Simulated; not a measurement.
# C₂H₆AlFOSi: a spread of methods and bases, part 2 of 2

Gaussian basis; the settings change from run to run. The steps go on from the part before.

**6. r2SCANh/cc-pVDZ**

Options: charge +1, multiplicity 2, atoms shaken by 0.03 Å, D4 dispersion.

Contents of in.yaml:

```yaml
crystal:
  periodic: [false, false, false]
  atoms:
    - {symbol: C, position_ang: [0.346381, -1.867932, 1.584997]}
    - {symbol: O, position_ang: [-0.366783, -0.784980, 0.939851]}
    - {symbol: Si, position_ang: [0.263802, 0.154321, -0.249315]}
    - {symbol: C, position_ang: [-0.962029, 1.078824, -1.379130]}
    - {symbol: Al, position_ang: [0.347401, 2.433305, -0.782067]}
    - {symbol: F, position_ang: [0.589835, 3.980745, -1.059560]}
    - {symbol: H, position_ang: [-0.315633, -2.552748, 1.951882]}
    - {symbol: H, position_ang: [1.010632, -2.361534, 0.841200]}
    - {symbol: H, position_ang: [0.985460, -1.489557, 2.420262]}
    - {symbol: H, position_ang: [1.216403, -0.736362, -1.043804]}
    - {symbol: H, position_ang: [-1.778493, 1.456919, -0.782407]}
    - {symbol: H, position_ang: [-1.498298, 0.546756, -2.308278]}
basis:
  gaussian: {orbitals: cc-pVDZ}
total_charge: 1
magnetization: {spin_polarized: true, initial_magnetization: 1}
hamiltonian: {xc: {name: r2SCANh}, dispersion: d4}
output: {forces: true}
```

Command:

```sh
dft run in.yaml --threads 4 --pin off --events-out ev --progress --plain --max-ram 10444MiB
```

The log of the run, shortened:

```text
Functional definition: r2SCANh
  name "r2SCANh"
  cite "Bursch, Neugebauer, Ehlert & Grimme, J. Chem. Phys. 156, 134105 (2022) doi:10.1063/5.0086040"
  cite "Furness, Kaplan, Ning, Perdew & Sun, J. Phys. Chem. Lett. 11, 8208 (2020) doi:10.1021/acs.jpclett.0c02405"
  cite "Furness, Kaplan, Ning, Perdew & Sun, J. Phys. Chem. Lett. 11, 9248 (2020) doi:10.1021/acs.jpclett.0c03077"
  parent r2scan
[...]
1140 factors; integrals over basis functions are off by at most 9.1e-4 eV
[...]
mean field -21397.67153913 eV, -786.3499252004 hartree, gradient 1.9e-5 eV, S^2 0.756347; 0 other end points of the search recorded, 0 dependent functions left out
[...]
reference -21397.67155620 eV, -786.3499258277 hartree; 31, 30 occupied and 91, 92 virtual orbitals, 1140 factors
Total energy: -21397.73143585 eV, -786.3521263643 hartree
[...]
Atom 2 at     0.263802     0.154321    -0.249315 Å, force    -1.211349    -3.237899    -1.322800 eV/Å
Atom 3 at    -0.962029     1.078824    -1.379130 Å, force     0.284219    -1.378301    -0.688440 eV/Å
Atom 4 at     0.347401     2.433305    -0.782067 Å, force    -1.102882    -0.855737    -1.199968 eV/Å
Atom 5 at     0.589835     3.980745    -1.059560 Å, force     0.686673     2.667462    -0.108644 eV/Å
Atom 6 at    -0.315633    -2.552748     1.951882 Å, force    -2.393076    -1.884491     1.070326 eV/Å
Atom 7 at     1.010632    -2.361534     0.841200 Å, force    -0.235683     0.147895     0.298418 eV/Å
Atom 8 at     0.985460    -1.489557     2.420262 Å, force    -0.490591    -0.039168    -0.434925 eV/Å
Atom 9 at     1.216403    -0.736362    -1.043804 Å, force     0.138146     0.779162     0.360802 eV/Å
Atom 10 at    -1.778493     1.456919    -0.782407 Å, force    -0.782719     0.524650     0.872892 eV/Å
Atom 11 at    -1.498298     0.546756    -2.308278 Å, force     1.832074     1.172733     1.502797 eV/Å
Dipole moment:     0.173665    -0.380736     0.096794 e Å
```

It took 8.5 s on 4 threads of Arm Neoverse V1, shared host.

Largest force 3.886 eV/Å, ⟨S²⟩ 0.756.

**7. r2SCAN/6-31++G****

Options: charge -1, multiplicity 2, D3(BJ) dispersion.

Contents of in.yaml:

```yaml
crystal:
  periodic: [false, false, false]
  atoms:
    - {symbol: C, position_ang: [0.371020, -1.845190, 1.559594]}
    - {symbol: O, position_ang: [-0.324620, -0.794748, 0.928229]}
    - {symbol: Si, position_ang: [0.270603, 0.133963, -0.284103]}
    - {symbol: C, position_ang: [-0.945182, 1.061487, -1.392324]}
    - {symbol: Al, position_ang: [0.363211, 2.393164, -0.820500]}
    - {symbol: F, position_ang: [0.628727, 4.002650, -1.050469]}
    - {symbol: H, position_ang: [-0.360059, -2.551406, 1.957222]}
    - {symbol: H, position_ang: [1.026367, -2.376133, 0.859645]}
    - {symbol: H, position_ang: [0.977323, -1.466103, 2.388012]}
    - {symbol: H, position_ang: [1.222565, -0.691571, -1.088144]}
    - {symbol: H, position_ang: [-1.753237, 1.452203, -0.741019]}
    - {symbol: H, position_ang: [-1.399718, 0.626584, -2.282143]}
basis:
  gaussian: {orbitals: "6-31++G**"}
total_charge: -1
magnetization: {spin_polarized: true, initial_magnetization: 1}
hamiltonian: {xc: {name: r2SCAN}, dispersion: d3bj}
output: {forces: true}
```

Same command.

The log of the run, shortened:

```text
Warning: the engine holds no damping parameters fitted to this dispersion correction and functional, so the run takes those fitted to r2scan beside the three-body term, which d3bj leaves out (hamiltonian.dispersion, under Limitations)
Functional definition: r2SCAN
  name "r2SCAN"
  cite "Furness, Kaplan, Ning, Perdew & Sun, J. Phys. Chem. Lett. 11, 8208 (2020) doi:10.1021/acs.jpclett.0c02405"
  cite "Furness, Kaplan, Ning, Perdew & Sun, J. Phys. Chem. Lett. 11, 9248 (2020) doi:10.1021/acs.jpclett.0c03077"
  parent r2scan
[...]
1522 factors; their error is unknown
[...]
mean field -21406.36919375 eV, -786.6695581120 hartree, gradient 3.6e-6 eV, S^2 0.777011; 8 other end points of the search recorded, 0 dependent functions left out
[...]
reference -21406.36925090 eV, -786.6695602124 hartree; 32, 31 occupied and 126, 127 virtual orbitals, 1522 factors
Total energy: -21406.44001049 eV, -786.6721605795 hartree
Atom 0 at     0.371020    -1.845190     1.559594 Å, force    -0.132920     0.157642    -0.149076 eV/Å
Atom 1 at    -0.324620    -0.794748     0.928229 Å, force    -0.739688    -1.232980     1.090240 eV/Å
Atom 2 at     0.270603     0.133963    -0.284103 Å, force     1.108135     1.938524    -0.876142 eV/Å
Atom 3 at    -0.945182     1.061487    -1.392324 Å, force    -1.220775     0.040098     0.327664 eV/Å
Atom 4 at     0.363211     2.393164    -0.820500 Å, force     0.854434    -1.383139     0.385495 eV/Å
Atom 5 at     0.628727     4.002650    -1.050469 Å, force     0.156278     1.783476    -0.261482 eV/Å
Atom 6 at    -0.360059    -2.551406     1.957222 Å, force    -0.102480    -0.156650     0.104344 eV/Å
Atom 7 at     1.026367    -2.376133     0.859645 Å, force     0.134989    -0.098860    -0.115122 eV/Å
Atom 8 at     0.977323    -1.466103     2.388012 Å, force     0.138053     0.076699     0.165880 eV/Å
Atom 9 at     1.222565    -0.691571    -1.088144 Å, force    -0.081661    -0.526968    -0.011038 eV/Å
Atom 10 at    -1.753237     1.452203    -0.741019 Å, force    -0.135783    -0.509962    -0.209653 eV/Å
Atom 11 at    -1.399718     0.626584    -2.282143 Å, force     0.021417    -0.087882    -0.451111 eV/Å
Dipole moment:    -0.259634    -1.033558     0.360022 e Å
```

Wall time 33 s (4 threads of Arm Neoverse V1, shared host).

Largest force 2.399 eV/Å, ⟨S²⟩ 0.777.

**8. PBEsol/6-31G**

This run has density fitting with def2-universal-jkfit, a point charge of 2.00 e beside it, D4 dispersion.

in.yaml: that of step 7 with these lines changed.

```diff
@@ -16,6 +16,4 @@
 basis:
-  gaussian: {orbitals: "6-31++G**"}
-total_charge: -1
-magnetization: {spin_polarized: true, initial_magnetization: 1}
-hamiltonian: {xc: {name: r2SCAN}, dispersion: d3bj}
+  gaussian: {orbitals: 6-31G, fitting: {mean_field: def2-universal-jkfit}, point_charges: [{charge: 2.00, position_ang: [3.923, -0.552, 0.831]}]}
+hamiltonian: {xc: {name: PBEsol}, dispersion: d4}
 output: {forces: true}
```

The command is unchanged.

The log of the run, shortened:

```text
Functional definition: PBEsol
  name "PBEsol"
  cite "Perdew et al., Phys. Rev. Lett. 100, 136406 (2008) doi:10.1103/PhysRevLett.100.136406"
  cite "Perdew, Burke & Ernzerhof, Phys. Rev. Lett. 77, 3865 (1996) doi:10.1103/PhysRevLett.77.3865"
  parent pbesol
[...]
668 factors; integrals over basis functions are off by at most 7.5e-2 eV
[...]
mean field -21340.29433218 eV, -784.2413517367 hartree, gradient 5.9e-5 eV, S^2 0.000000; 0 other end points of the search recorded, 0 dependent functions left out
[...]
reference -21340.29438053 eV, -784.2413535135 hartree; 31, 31 occupied and 43, 43 virtual orbitals, 668 factors
Total energy: -21340.38194903 eV, -784.2445715964 hartree
Atom 0 at     0.371020    -1.845190     1.559594 Å, force    -0.146118    -0.112520     0.192423 eV/Å
Atom 1 at    -0.324620    -0.794748     0.928229 Å, force    -0.945820    -1.147502     1.689414 eV/Å
Atom 2 at     0.270603     0.133963    -0.284103 Å, force     0.813477     0.698314    -1.144043 eV/Å
Atom 3 at    -0.945182     1.061487    -1.392324 Å, force     0.382117     0.342017     0.501413 eV/Å
Atom 4 at     0.363211     2.393164    -0.820500 Å, force    -0.405827    -0.334133    -0.694326 eV/Å
Atom 5 at     0.628727     4.002650    -1.050469 Å, force     0.529202     1.787140    -0.028235 eV/Å
Atom 6 at    -0.360059    -2.551406     1.957222 Å, force    -0.118466    -0.259950     0.170403 eV/Å
Atom 7 at     1.026367    -2.376133     0.859645 Å, force     0.317253    -0.572374    -0.543141 eV/Å
Atom 8 at     0.977323    -1.466103     2.388012 Å, force     0.246636     0.199682     0.719995 eV/Å
Atom 9 at     1.222565    -0.691571    -1.088144 Å, force     0.622439    -0.739496    -0.509765 eV/Å
Atom 10 at    -1.753237     1.452203    -0.741019 Å, force    -0.533006    -0.024744     0.184310 eV/Å
Atom 11 at    -1.399718     0.626584    -2.282143 Å, force     0.143701    -0.107874    -0.315520 eV/Å
Dipole moment:    -0.797956    -0.008929    -0.228084 e Å
```

Run time: 0.95 s. Hardware: 4 threads of Arm Neoverse V1, shared host.

Largest force 2.251 eV/Å, dipole 3.99 D.

**9. revPBE/cc-pVDZ**

Options: a point charge of 0.50 e beside it, D3(BJ) dispersion, the search for lower states set to full.

in.yaml: that of step 8 with these lines changed.

```diff
@@ -16,4 +16,5 @@
 basis:
-  gaussian: {orbitals: 6-31G, fitting: {mean_field: def2-universal-jkfit}, point_charges: [{charge: 2.00, position_ang: [3.923, -0.552, 0.831]}]}
-hamiltonian: {xc: {name: PBEsol}, dispersion: d4}
+  gaussian: {orbitals: cc-pVDZ, point_charges: [{charge: 0.50, position_ang: [4.470, -0.390, 0.423]}]}
+hamiltonian: {xc: {name: revPBE}, dispersion: d3bj}
+scf: {lower_state_search: full}
 output: {forces: true}
```

The command is unchanged.

The log of the run, shortened:

```text
Functional definition: revPBE
  name "revPBE"
  cite "Zhang & Yang, Phys. Rev. Lett. 80, 890 (1998) doi:10.1103/PhysRevLett.80.890"
  cite "Perdew, Burke & Ernzerhof, Phys. Rev. Lett. 77, 3865 (1996) doi:10.1103/PhysRevLett.77.3865"
[...]
1470 factors; their error is unknown
[...]
mean field -21406.02050363 eV, -786.6567439865 hartree, gradient 1.4e-5 eV, S^2 0.000000; 0 other end points of the search recorded, 0 dependent functions left out
[...]
reference -21406.02056450 eV, -786.6567462235 hartree; 31, 31 occupied and 91, 91 virtual orbitals, 1470 factors
Total energy: -21406.61599215 eV, -786.6786277859 hartree
Atom 0 at     0.371020    -1.845190     1.559594 Å, force    -0.012474    -0.029254     0.011614 eV/Å
Atom 1 at    -0.324620    -0.794748     0.928229 Å, force    -1.035763    -0.546047     1.062959 eV/Å
Atom 2 at     0.270603     0.133963    -0.284103 Å, force     0.612538     0.711944    -0.766781 eV/Å
Atom 3 at    -0.945182     1.061487    -1.392324 Å, force     0.019801    -0.002506    -0.171347 eV/Å
Atom 4 at     0.363211     2.393164    -0.820500 Å, force     0.010951    -1.133616     0.224325 eV/Å
Atom 5 at     0.628727     4.002650    -1.050469 Å, force     0.346286     1.912951    -0.247580 eV/Å
Atom 6 at    -0.360059    -2.551406     1.957222 Å, force    -0.348836    -0.392167     0.230273 eV/Å
Atom 7 at     1.026367    -2.376133     0.859645 Å, force     0.370078    -0.369152    -0.373970 eV/Å
Atom 8 at     0.977323    -1.466103     2.388012 Å, force     0.334871     0.177756     0.518771 eV/Å
Atom 9 at     1.222565    -0.691571    -1.088144 Å, force     0.365237    -0.271331    -0.292219 eV/Å
Atom 10 at    -1.753237     1.452203    -0.741019 Å, force    -0.384937     0.167968     0.286504 eV/Å
Atom 11 at    -1.399718     0.626584    -2.282143 Å, force    -0.248199    -0.251473    -0.469929 eV/Å
Dipole moment:    -0.197396    -0.341147     0.068453 e Å
```

It took 2.2 s on 4 threads of Arm Neoverse V1, shared host.

Largest force 1.960 eV/Å, dipole 1.92 D.

**10. The runs in one table**

```
               level  charge  multiplicity               geometry  functions  energy (eV)     time
     wB97X/6-31++G**       0             1                relaxed        158   -21409.326      7 s
   r2SCANh/6-31++G**       1             2                 shaken        158   -21389.576     43 s
  r2SCAN0/def2-mTZVP       0             1                 shaken        143   -21406.230    4.1 s
PBE0-DH/ANO-RCC-VTZP       0             1                 shaken        272   -21430.889  6.9 min
     r2SCANh/cc-pVDZ       1             2                 shaken        122   -21397.731    8.5 s
    r2SCAN/6-31++G**      -1             2                relaxed        158   -21406.440     33 s
        PBEsol/6-31G       0             1  relaxed, point charge         74   -21340.382   0.95 s
      revPBE/cc-pVDZ       0             1  relaxed, point charge        122   -21406.616    2.2 s
```

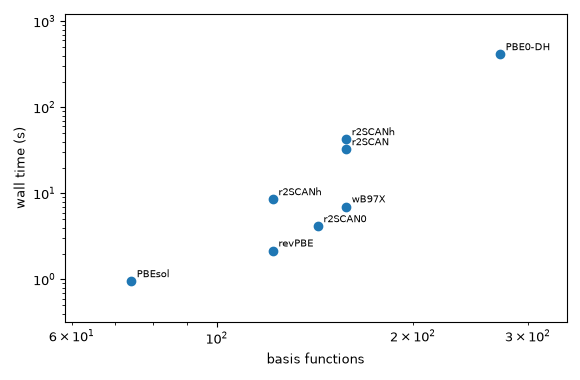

Wall time against the number of basis functions (shared host).

**11. Outcome**

The summary covers parts 1 to 2.

| quantity | value |
| --- | --- |
| runs | 8 |
| quickest | PBEsol/6-31G, 0.95 s |
| slowest | PBE0-DH/ANO-RCC-VTZP, 6.9 min |

In words: The runs differ in state or geometry as well as level, so their energies can't be set against each other. Run time spans a factor of 436, from PBEsol/6-31G to PBE0-DH/ANO-RCC-VTZP. The jobs differ in tasks and options as well as level.
